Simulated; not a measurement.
**BAsH₆: one molecule under many settings**

How do the results and run time of BAsH₆ respond when the settings are drawn wide?

Computed with an electronic-structure code, Gaussian basis. Level: the settings change from run to run.

### 1 The molecule

The geometry comes from an earlier relaxation with PBE0-D4 in a triple-zeta def2 set; it is a stationary point, not always the lowest conformer.

8 atoms, charge 0, spin multiplicity 1.

Atoms are counted from 1 here; the program's logs count them from 0.

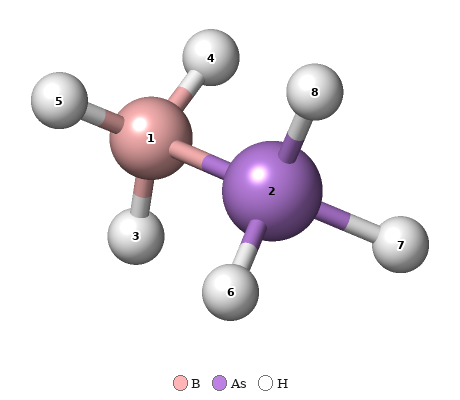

The geometry (boron pink, arsenic purple, hydrogen white); atoms are numbered from 1 in the order of the file.

### 2 r2SCAN/ANO-RCC-VTZP

Set apart from the defaults: charge +1, multiplicity 2, rVV10 dispersion, the search for lower states set to full.

The input, in.yaml:

```yaml
crystal:
  periodic: [false, false, false]
  atoms:
    - {symbol: B, position_ang: [-0.625364, 0.179003, -1.004078]}
    - {symbol: As, position_ang: [0.463822, -0.139875, 0.702010]}
    - {symbol: H, position_ang: [-1.733568, -0.172438, -0.679931]}
    - {symbol: H, position_ang: [-0.071566, -0.531797, -1.807137]}
    - {symbol: H, position_ang: [-0.491115, 1.364901, -1.184472]}
    - {symbol: H, position_ang: [0.073970, 0.593189, 1.959594]}
    - {symbol: H, position_ang: [0.540872, -1.535702, 1.264743]}
    - {symbol: H, position_ang: [1.935149, 0.185618, 0.693471]}
basis:
  gaussian: {orbitals: ANO-RCC-VTZP}
total_charge: 1
magnetization: {spin_polarized: true, initial_magnetization: 1}
hamiltonian: {xc: {name: r2SCAN}, dispersion: rvv10}
scf: {lower_state_search: full}
output: {forces: true}
```

Command:

```sh
$ dft run in.yaml --threads 4 --pin off --events-out ev --progress --plain --max-ram 10444MiB
```

Output:

```text
Functional definition: r2SCAN+rVV10
  name "r2SCAN+rVV10"
  cite "Furness, Kaplan, Ning, Perdew & Sun, J. Phys. Chem. Lett. 11, 8208 (2020) doi:10.1021/acs.jpclett.0c02405"
  cite "Furness, Kaplan, Ning, Perdew & Sun, J. Phys. Chem. Lett. 11, 9248 (2020) doi:10.1021/acs.jpclett.0c03077"
  cite "Vydrov & Van Voorhis, J. Chem. Phys. 133, 244103 (2010) doi:10.1063/1.3521275"
  cite "Sabatini, Gorni & de Gironcoli, Phys. Rev. B 87, 041108(R) (2013) doi:10.1103/PhysRevB.87.041108"
  cite "Ning et al., Phys. Rev. B 106, 075422 (2022) doi:10.1103/PhysRevB.106.075422"
  parent "r2scan"
  parameter k0 = 0.174
  parameter k1 = 0.065
  parameter a1 = 4.9479
  exchange = r2scan_x(k0 = k0, k1 = k1, a1 = a1)
  correlation = r2scan_c + rvv10(11.95, 0.0093)
1078 factors; their error is unknown
mean field evaluation 1: about -62269.6538 eV, gradient 3.5e1 eV
mean field evaluation 2: about -62242.6940 eV, gradient 6.6e1 eV
mean field evaluation 4: about -62277.5033 eV, gradient 1.6e1 eV
mean field evaluation 8: about -62279.2700 eV, gradient 1.8e0 eV
mean field evaluation 16: about -62279.2526 eV, gradient 5.4e-2 eV
mean field evaluation 32: about -62279.2526 eV, gradient 1.3e-5 eV
mean field evaluation 64: about -62279.2523 eV, gradient 1.0e-1 eV
mean field evaluation 96: about -62279.0720 eV, gradient 3.2e0 eV
mean field evaluation 128: about -62279.1613 eV, gradient 6.9e-1 eV
mean field evaluation 160: about -62279.2524 eV, gradient 1.2e-3 eV
mean field -62279.25262852 eV, -2288.7203197045 hartree, gradient 4.9e-6 eV, S^2 0.757957; 16 other end points of the search recorded, 0 dependent functions left out
the calculation of the forces begins
reference -62279.25264235 eV, -2288.7203202126 hartree; 22, 21 occupied and 135, 136 virtual orbitals, 1078 factors
Total energy: -62279.25264235 eV, -2288.7203202126 hartree
Relativity: scalar
Atom 0 at    -0.625364     0.179003    -1.004078 Å, force     1.051398     0.158777     0.220719 eV/Å
Atom 1 at     0.463822    -0.139875     0.702010 Å, force     1.944916     0.196720     0.721978 eV/Å
Atom 2 at    -1.733568    -0.172438    -0.679931 Å, force    -1.166750     0.176354    -1.322576 eV/Å
Atom 3 at    -0.071566    -0.531797    -1.807137 Å, force    -0.260338    -1.597494     0.271786 eV/Å
Atom 4 at    -0.491115     1.364901    -1.184472 Å, force    -0.814855     0.910785     1.095504 eV/Å
Atom 5 at     0.073970     0.593189     1.959594 Å, force    -0.313393     0.277994    -0.396774 eV/Å
Atom 6 at     0.540872    -1.535702     1.264743 Å, force    -0.231584    -0.099653    -0.521102 eV/Å
Atom 7 at     1.935149     0.185618     0.693471 Å, force    -0.209394    -0.023483    -0.069535 eV/Å
Dipole moment:    -0.067160     0.018609    -0.102104 e Å
```

Run time: 51 s. Hardware: 4 threads of Arm Neoverse V1, shared host; peak memory 0.55 GiB.

Largest force 2.084 eV/Å, ⟨S²⟩ 0.758.

### 3 r2SCANh/def2-TZVPD

Set apart from the defaults: charge -1, multiplicity 2, D3(BJ) with three-body dispersion.

Changes to in.yaml since step 2:

```diff
@@ -12,7 +12,6 @@
 basis:
-  gaussian: {orbitals: ANO-RCC-VTZP}
-total_charge: 1
+  gaussian: {orbitals: def2-TZVPD}
+total_charge: -1
 magnetization: {spin_polarized: true, initial_magnetization: 1}
-hamiltonian: {xc: {name: r2SCAN}, dispersion: rvv10}
-scf: {lower_state_search: full}
+hamiltonian: {xc: {name: r2SCANh}, dispersion: d3bjatm}
 output: {forces: true}
```

Launched as before.

Output:

```text
Functional definition: r2SCANh
  name "r2SCANh"
  cite "Bursch, Neugebauer, Ehlert & Grimme, J. Chem. Phys. 156, 134105 (2022) doi:10.1063/5.0086040"
  cite "Furness, Kaplan, Ning, Perdew & Sun, J. Phys. Chem. Lett. 11, 8208 (2020) doi:10.1021/acs.jpclett.0c02405"
  cite "Furness, Kaplan, Ning, Perdew & Sun, J. Phys. Chem. Lett. 11, 9248 (2020) doi:10.1021/acs.jpclett.0c03077"
  parent r2scan
  parameter a = 0.1
  parameter k0 = 0.174
  parameter k1 = 0.065
  parameter a1 = 4.9479
  exchange = (1 - a)*r2scan_x(k0 = k0, k1 = k1, a1 = a1) + a*exact_x
  correlation = r2scan_c
886 factors; their error is unknown
mean field evaluation 1: about -61609.3563 eV, gradient 2.5e1 eV
mean field evaluation 2: about -61607.7429 eV, gradient 3.1e1 eV
mean field evaluation 4: about -61612.8457 eV, gradient 7.9e-1 eV
mean field evaluation 8: about -61612.8691 eV, gradient 1.2e-1 eV
mean field evaluation 16: about -61612.9555 eV, gradient 1.4e-3 eV
mean field evaluation 32: about -61612.8696 eV, gradient 8.0e-1 eV
mean field -61612.95553807 eV, -2264.2343532630 hartree, gradient 6.8e-6 eV, S^2 0.751861; 9 other end points of the search recorded, 0 dependent functions left out
the calculation of the forces begins
reference -61612.95556090 eV, -2264.2343541019 hartree; 23, 22 occupied and 122, 123 virtual orbitals, 886 factors
Total energy: -61612.99068738 eV, -2264.2356449763 hartree
Atom 0 at    -0.625364     0.179003    -1.004078 Å, force     0.110158    -0.032148     0.171883 eV/Å
Atom 1 at     0.463822    -0.139875     0.702010 Å, force    -0.012708     0.004656    -0.019608 eV/Å
Atom 2 at    -1.733568    -0.172438    -0.679931 Å, force    -0.069408     0.027641    -0.131084 eV/Å
Atom 3 at    -0.071566    -0.531797    -1.807137 Å, force    -0.088097     0.031422    -0.118496 eV/Å
Atom 4 at    -0.491115     1.364901    -1.184472 Å, force    -0.082854     0.010171    -0.125288 eV/Å
Atom 5 at     0.073970     0.593189     1.959594 Å, force    -0.265425     0.326572     0.337580 eV/Å
Atom 6 at     0.540872    -1.535702     1.264743 Å, force    -0.077469    -0.531034     0.056897 eV/Å
Atom 7 at     1.935149     0.185618     0.693471 Å, force     0.485804     0.162719    -0.171884 eV/Å
Dipole moment:     0.227381    -0.066443     0.355729 e Å
```

Run time: 16 s. Hardware: 4 threads of Arm Neoverse V1, shared host; peak memory 0.51 GiB.

Largest force 0.540 eV/Å, ⟨S²⟩ 0.752.

### 4 r2SCAN/def2-mTZVPP

This run has rVV10 dispersion, relativity set to scalar.

Changes to in.yaml since step 3:

```diff
@@ -12,6 +12,4 @@
 basis:
-  gaussian: {orbitals: def2-TZVPD}
-total_charge: -1
-magnetization: {spin_polarized: true, initial_magnetization: 1}
-hamiltonian: {xc: {name: r2SCANh}, dispersion: d3bjatm}
+  gaussian: {orbitals: def2-mTZVPP}
+hamiltonian: {xc: {name: r2SCAN}, dispersion: rvv10, pseudopotentials: {relativity: scalar}}
 output: {forces: true}
```

Same command.

Output:

```text
Functional definition: r2SCAN+rVV10
  name "r2SCAN+rVV10"
  cite "Furness, Kaplan, Ning, Perdew & Sun, J. Phys. Chem. Lett. 11, 8208 (2020) doi:10.1021/acs.jpclett.0c02405"
  cite "Furness, Kaplan, Ning, Perdew & Sun, J. Phys. Chem. Lett. 11, 9248 (2020) doi:10.1021/acs.jpclett.0c03077"
  cite "Vydrov & Van Voorhis, J. Chem. Phys. 133, 244103 (2010) doi:10.1063/1.3521275"
  cite "Sabatini, Gorni & de Gironcoli, Phys. Rev. B 87, 041108(R) (2013) doi:10.1103/PhysRevB.87.041108"
  cite "Ning et al., Phys. Rev. B 106, 075422 (2022) doi:10.1103/PhysRevB.106.075422"
  parent "r2scan"
  parameter k0 = 0.174
  parameter k1 = 0.065
  parameter a1 = 4.9479
  exchange = r2scan_x(k0 = k0, k1 = k1, a1 = a1)
  correlation = r2scan_c + rvv10(11.95, 0.0093)
880 factors; their error is unknown
mean field evaluation 1: about -62137.1300 eV, gradient 3.8e1 eV
mean field evaluation 2: about -62133.1320 eV, gradient 4.9e1 eV
mean field evaluation 4: about -62141.4687 eV, gradient 1.8e0 eV
mean field evaluation 8: about -62141.4661 eV, gradient 2.9e-2 eV
mean field -62141.46605437 eV, -2283.6567564996 hartree, gradient 1.3e-5 eV, S^2 0.000000; 0 other end points of the search recorded, 0 dependent functions left out
the calculation of the forces begins
reference -62141.46606640 eV, -2283.6567569418 hartree; 22, 22 occupied and 63, 63 virtual orbitals, 880 factors
Total energy: -62141.46606640 eV, -2283.6567569418 hartree
Relativity: scalar
Atom 0 at    -0.625364     0.179003    -1.004078 Å, force    -0.049912     0.015115    -0.078943 eV/Å
Atom 1 at     0.463822    -0.139875     0.702010 Å, force     0.121489    -0.034162     0.188653 eV/Å
Atom 2 at    -1.733568    -0.172438    -0.679931 Å, force     0.029126     0.008406    -0.006131 eV/Å
Atom 3 at    -0.071566    -0.531797    -1.807137 Å, force    -0.013343     0.017253     0.022408 eV/Å
Atom 4 at    -0.491115     1.364901    -1.184472 Å, force    -0.002124    -0.031069     0.006811 eV/Å
Atom 5 at     0.073970     0.593189     1.959594 Å, force     0.060140    -0.088467    -0.118951 eV/Å
Atom 6 at     0.540872    -1.535702     1.264743 Å, force     0.006803     0.154854    -0.040304 eV/Å
Atom 7 at     1.935149     0.185618     0.693471 Å, force    -0.152179    -0.041930     0.026456 eV/Å
Dipole moment:     0.445078    -0.130332     0.697205 e Å
```

It took 2 s on 4 threads of Arm Neoverse V1, shared host.

Largest force 0.227 eV/Å, dipole 4.02 D.

### 5 wB97X-V/def2-TZVPP

Changes to in.yaml since step 4:

```diff
@@ -12,4 +12,4 @@
 basis:
-  gaussian: {orbitals: def2-mTZVPP}
-hamiltonian: {xc: {name: r2SCAN}, dispersion: rvv10, pseudopotentials: {relativity: scalar}}
+  gaussian: {orbitals: def2-TZVPP}
+hamiltonian: {xc: {name: wB97X-V}}
 output: {forces: true}
```

Launched as before.

Output:

```text
Functional definition: wB97X-V
  name "wB97X-V"
  cite "Mardirossian & Head-Gordon, Phys. Chem. Chem. Phys. 16, 9904 (2014) doi:10.1039/C3CP54374A"
  cite "Becke, J. Chem. Phys. 107, 8554 (1997) doi:10.1063/1.475007"
  cite "Vydrov & Van Voorhis, J. Chem. Phys. 133, 244103 (2010) doi:10.1063/1.3521275"
  parameter omega = 0.3/bohr
  parameter cx = 0.167
  parameter cx1 = 0.603
  parameter cx2 = 1.194
  parameter css0 = 0.556
  parameter css1 = -0.257
  parameter cos0 = 1.219
  parameter cos1 = -1.850
  parameter b = 6.0
  parameter c = 0.01
  exchange = spin_sum(e_x_unif_sr(omega)*poly(b97_u_x, 1 - cx, cx1, cx2)) + cx*exact_x_sr(omega) + exact_x_lr(omega)
  correlation = spin_sum(e_c_pw_same_spin*poly(b97_u_same, css0, css1))
      + integral(e_c_pw_opposite_spin*poly(b97_u_opposite, cos0, cos1)) + vv10(b, c)
932 factors; their error is unknown
233 factors; integrals over basis functions are off by at most 1.4e-5 eV
mean field evaluation 1: about -61606.9105 eV, gradient 2.7e1 eV
mean field evaluation 2: about -61608.2718 eV, gradient 1.9e1 eV
mean field evaluation 4: about -61608.8922 eV, gradient 9.4e-1 eV
mean field evaluation 8: about -61609.0607 eV, gradient 3.0e-1 eV
mean field -61609.06077116 eV, -2264.0912232189 hartree, gradient 3.9e-5 eV, S^2 0.000000; 0 other end points of the search recorded, 0 dependent functions left out
the calculation of the forces begins
reference -61609.06076912 eV, -2264.0912231440 hartree; 22, 22 occupied and 141, 141 virtual orbitals, 932 factors
Total energy: -61609.06076912 eV, -2264.0912231440 hartree
Atom 0 at    -0.625364     0.179003    -1.004078 Å, force    -0.037905     0.011495    -0.060320 eV/Å
Atom 1 at     0.463822    -0.139875     0.702010 Å, force     0.195715    -0.055810     0.305029 eV/Å
Atom 2 at    -1.733568    -0.172438    -0.679931 Å, force    -0.017681     0.002615    -0.020027 eV/Å
Atom 3 at    -0.071566    -0.531797    -1.807137 Å, force    -0.012307     0.001148    -0.024107 eV/Å
Atom 4 at    -0.491115     1.364901    -1.184472 Å, force    -0.013146     0.007468    -0.021670 eV/Å
Atom 5 at     0.073970     0.593189     1.959594 Å, force     0.007892    -0.039440    -0.098544 eV/Å
Atom 6 at     0.540872    -1.535702     1.264743 Å, force    -0.019995     0.087666    -0.057982 eV/Å
Atom 7 at     1.935149     0.185618     0.693471 Å, force    -0.102573    -0.015142    -0.022379 eV/Å
Dipole moment:     0.445815    -0.130574     0.698392 e Å
```

It took 4.2 s on 4 threads of Arm Neoverse V1, shared host; peak memory 0.39 GiB.

Largest force 0.367 eV/Å, dipole 4.03 D.

(Continued in part 2 of 2.)
